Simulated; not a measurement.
In doubt: masses and optical values from hybrid runs of this build are listed as unsure (in some of the runs), which bears on the screening that GW takes from such a start.

Consider Bi2C3N6 (R32).

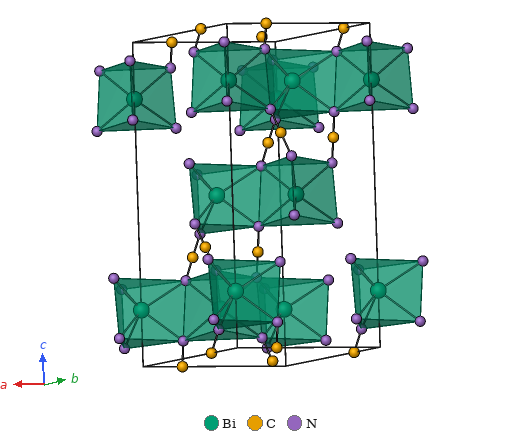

The structure (bismuth teal, carbon orange, nitrogen purple). Some periodic images of atoms are drawn too.

It takes space group R32 (No. 155, trigonal). Conventional cell: a = 6.768 Å, b = 6.768 Å, c = 15.282 Å, α = 90.00°, β = 90.00°, γ = 120.00°. Nearest to Bi lie 6 N at 2.45 to 2.49 Å. C has 2 N at 1.23 Å nearest. N has 1 C at 1.23 Å and 2 Bi at 2.45 to 2.49 Å nearest. Farther neighbours and most contacts between anions are not listed.

```xyz
11
Lattice="3.3842 1.9539 5.0940 -3.3842 1.9539 5.0940 0.0000 -3.9078 5.0940" Properties=species:S:1:pos:R:3 pbc="T T T"
Bi    0.0000    0.0000    2.6731
Bi    0.0000    0.0000   12.6090
C    -2.4522    0.3396    5.0940
C     1.5202    1.9539    5.0940
C     0.9320   -2.2935    5.0940
N    -2.0430   -0.5956   11.3238
N     0.5057    2.0670   11.3238
N     1.5373   -1.4715   11.3238
N     0.5057   -2.0670    3.9583
N     1.5373    1.4715    3.9583
N    -2.0430    0.5956    3.9583
```

The cell and positions are those that the Materials Project relaxed with its own functionals (PBE, PBE+U or r2SCAN), kept fixed. Spin-orbit coupling is left out unless a run names it.

Gaps computed with an electronic-structure code without a self-energy: HSE06 2.10 eV, r2SCAN 1.64 eV and PBE0 2.76 eV.

Estimate the G0W0@HSE06 gap with 4×4×4 mesh, 1017 empty bands, screening to 170 eV, PAW set soft_1 files.

About 2.74 eV: on its mesh the run moves the gap from 2.23 eV by +0.51 eV. Among the scalar-relativistic levels given, PBE0 is nearest (+0.02 eV). Bands and cutoff are finite, so the gap is not at the basis limit. The miss can reach some tenths of an eV and take either sign; the mesh is an error of its own. Where an edge is built on 6p states of lead, bismuth or thallium, scalar-relativistic gaps usually stand too wide, by a few tenths to over one eV. The many-body steps are scalar-relativistic: spin-orbit coupling is not in them.

Wall times in the study that this comes from, which may hold more runs than are used here (Bi2C3N6, 11 atoms, k-mesh 4×4×4), all on 1 × NVIDIA H100 80GB HBM3 (shared by up to 6 runs) with 2 threads of AMD EPYC 7R13 (Zen 3), shared host:

| run | level | cutoff | empty bands | screening cutoff | frequencies | wall time |
| --- | --- | --- | --- | --- | --- | --- |
| SCF and bands | HSE06 | 420 eV | – | – | – | 68 s |
| SCF and bands | r2SCAN | 500 eV | – | – | – | 12 s |
| G0W0 | HSE06 | 420 eV | 1017 | 170 eV | contour deformation | 5.6 min |
| SCF and bands | PBE0 | 420 eV | – | – | – | 75 s |

[Paths, hosts, dates, memory and timing lines, banners, echoed tables and standing remarks are left out of the program output.]

[Logs are printed without paths, hosts, clocks, repeated set-up lines and the standing remarks that a program may print on its own settings, such as how far it seeks lower states.]

[Runs of the session that timed out or met a known fault of the program may be left out.]

[Cells called generated may have been cut or substituted from an entry of the Crystallography Open Database or the Materials Project.]

[Hosts, paths, dates, database ids (printed as entryN), source tags and the programs' standing remarks are cut or masked in the printed files.]
